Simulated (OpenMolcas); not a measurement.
## Run report: Pr⁴⁺, multiconfigurational calculation

Pr⁴⁺, among 8 point charges of −0.5 e at 2.58 Å, hexagonal bipyramid (D6h), axial distortion 1.17, whose field is part of the energies. Computed at this level: state-averaged SS-CASPT2, IPEA shift 0.25, imaginary shift 0.1 hartree, closed shells 5s 5p correlated, active space 1 electron in the shell 4f, basis ANO-RCC-VDZP, DKH2 scalar Hamiltonian, spin-orbit coupling by RASSI with atomic mean-field integrals (OpenMolcas).

Log (extracts):
```
--- CASPT2 ---
Orbital specifications:
      -----------------------

      Symmetry species                           1   2
                                                ag  au
      Frozen orbitals                           14   9
      Inactive orbitals                          1   3
      Active orbitals                            0   7
      Secondary orbitals                        21  13
      Deleted orbitals                           0   0
      Number of basis functions                 36  32
Type of calculation                        SS-CASPT2
      Fock operator                              state-specific
      IPEA shift                                 0.25
      Real shift                                 0.00
      Imaginary shift                            0.10
      The input orbitals will be transformed to quasi-canonical
Reference energy:       -9230.2667005732
      E2 (Non-variational):      -0.1639944837
      Shift correction:          -0.0001414631
      E2 (Variational):          -0.1641359468
      Total energy:           -9230.4308365200
      Residual norm:              0.0000002224
      Reference weight:           0.95537
      Contributions to the CASPT2 correlation energy
      Active & Virtual Only:         -0.0000000049
      One Inactive Excited:          -0.0205640784
      Two Inactive Excited:          -0.1434304004
Reference energy:       -9230.2665774158
      E2 (Non-variational):      -0.1642291617
      Shift correction:          -0.0001423011
      E2 (Variational):          -0.1643714628
      Total energy:           -9230.4309488786
      Residual norm:              0.0000002473
      Reference weight:           0.95523
      Contributions to the CASPT2 correlation energy
      Active & Virtual Only:         -0.0000000000
      One Inactive Excited:          -0.0208086463
      Two Inactive Excited:          -0.1434205154
::    CASPT2 Root  1     Total energy:  -9230.43083652
::    CASPT2 Root  2     Total energy:  -9230.43094888
::    CASPT2 Root  3     Total energy:  -9230.43094884
::    CASPT2 Root  4     Total energy:  -9230.43012987
::    CASPT2 Root  5     Total energy:  -9230.43013298
::    CASPT2 Root  6     Total energy:  -9230.42848107
::    CASPT2 Root  7     Total energy:  -9230.42832407
```

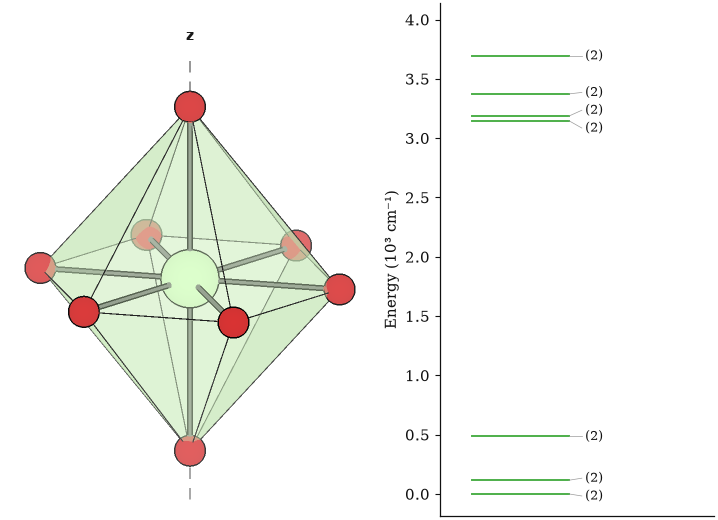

Fig. 1: Pr⁴⁺ (4f) among 8 point charges of −0.5 e at 2.58 Å, arranged as: hexagonal bipyramid (D6h), axial distortion 1.17, with its levels. Labels give the representation in O, Td, D4 or D3 as the site allows (double group for half-integer spin) where it could be assigned and, in brackets, the degeneracy; spin-free states, where drawn, share the zero of the spin-orbit levels. The ground level is a Kramers doublet, 100 % from states of spin multiplicity 2, effective J = 2.50, with |mJ| = 1/2 the largest share (100 %). Its principal g values are 0.85, 2.57 and 2.57, easy-plane. The next level lies at 115 cm⁻¹. The lowest J multiplet spreads over 485 cm⁻¹.

Input:
```
&GATEWAY
Coord
1

Pr 0.0 0.0 0.0
Basis=ANO-RCC-VDZP
Group=XYZ
NoMove
AngMom=0.0 0.0 0.0
AMFI
XField
4 Angstrom 0
2.580000 0.000000 0.000000 -0.500000
1.290000 2.234346 0.000000 -0.500000
1.290000 -2.234346 0.000000 -0.500000
0.000000 0.000000 3.018600 -0.500000
&SEWARD
&RASSCF
FileOrb=start.orb
Symmetry=2
Spin=2
nActEl=1 0 0
Inactive=15 12
Ras2=0 7
CIRoot=7 7 1
SDav=7
CIMx=300
Iter=120 100
PrWF=0.3
OrbListing=Nothing
MaxOrb=0
>>> COPY $Project.JobIph JOB001
&RASSI
NrOfJobIphs=1 7
1 2 3 4 5 6 7
IphNames
JOB001
EJob
SpinOrbit
DIPRint=1.0
SOCoupling=1000.0
Subsets=2
Property=9
'ANGMOM' 1 'ANGMOM' 2 'ANGMOM' 3 'MLTPL  1' 1 'MLTPL  1' 2 'MLTPL  1' 3
'AMFI' 1 'AMFI' 2 'AMFI' 3
SOProperty=3
'ANGMOM' 1 'ANGMOM' 2 'ANGMOM' 3
>>> COPY JOB001 $Project.JobIph
&CASPT2
Multistate=7 1 2 3 4 5 6 7
NoMult
Frozen=14 9
IPEA=0.25
Imaginary=0.1
MaxIter=60
WThr=0.0 0.3 0.05
PrWF=0.5
NoMix
```

The file start.orb holds starting orbitals from an earlier step. A driver script formed the levels outside the program, from RASSI's spin-orbit matrix and the CASPT2 energies (for multi-state variants, the effective Hamiltonian), averaged over the components of each term or state. The log and the time are those of the CASPT2 step.

Run as:
```bash
OMP_NUM_THREADS=1 MOLCAS_MEM=2252 MOLCAS_PROJECT=a pymolcas a.inp > a.log  # once for each step of the input, in one work folder
```

Key numbers:

```
                                 quantity                                                                 value
                                  outcome                                                             converged
      energy of the lowest spin-free term                                                   −9230.43095 hartree
    energy of the lowest spin-orbit level                                                   −9230.43908 hartree
                CASPT2 correlation energy                                                       −0.1642 hartree
largest spread among components of a term                                                              0.7 cm⁻¹
                  lowest reference weight                                                                 0.955
                                 hardware  1 thread of Arm Neoverse V1, 24 GiB of memory available, shared host
                                wall time                                                                 1.3 s
```

Remarks:

To bear in mind: point charges have no covalency.
